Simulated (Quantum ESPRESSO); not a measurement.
# TlCl and TlBr: how the bands change down the column

TlCl and TlBr in one structure type (Pm3̄m), both from a PBE calculation by Quantum ESPRESSO. They differ in one element alone, Cl and Br, which stand in one column of the periodic table. Each panel has its zero at its own valence-band top.

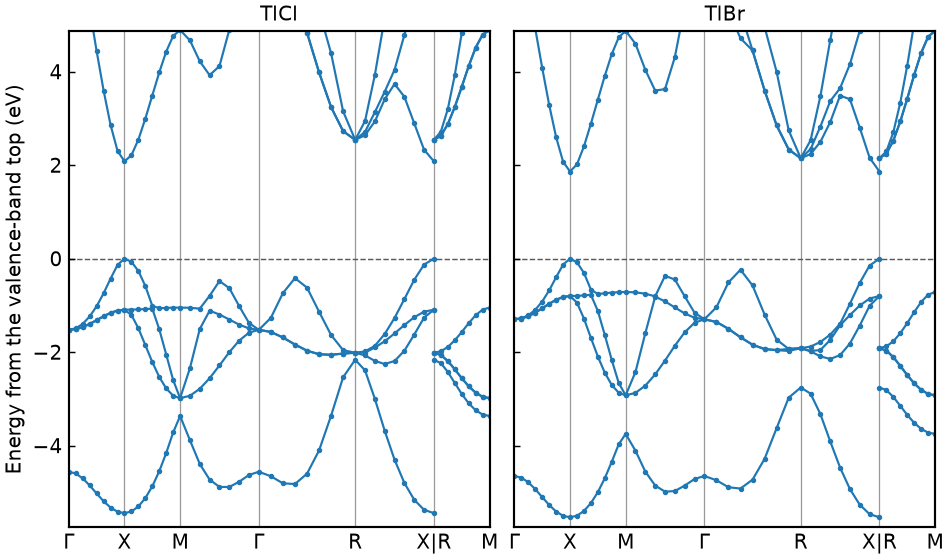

| compound | a (Å) | gap on the path (eV) | kind | valence top | conduction bottom |
| --- | --- | --- | --- | --- | --- |
| TlCl | 3.83 | 2.08 | direct | X | X |
| TlBr | 3.98 | 1.86 | direct | X | X |

From TlCl to TlBr the gap falls, from 2.08 to 1.86 eV. Both gaps are direct on this path. Spin–orbit coupling is left out, which matters most for the heaviest of them.

Measured cost of this study's runs, whether or not they are used above (Quantum ESPRESSO's pw.x, PBE, 2 atoms, cutoff 54 Ry), all on 4 MPI ranks of Arm Neoverse V1, shared host:

| run | formula | k-mesh | wall time |
| --- | --- | --- | --- |
| SCF | TlCl | 6×6×6 | 4 s |
| bands at fixed density | TlCl | – | 3.3 s |
| SCF | TlBr | 6×6×6 | 4.3 s |
| bands at fixed density | TlBr | – | 3.1 s |

Each time is that of one step. Some steps read the files of earlier runs, which need not all be listed here.

[This study's Quantum ESPRESSO runs used version 7.5.]
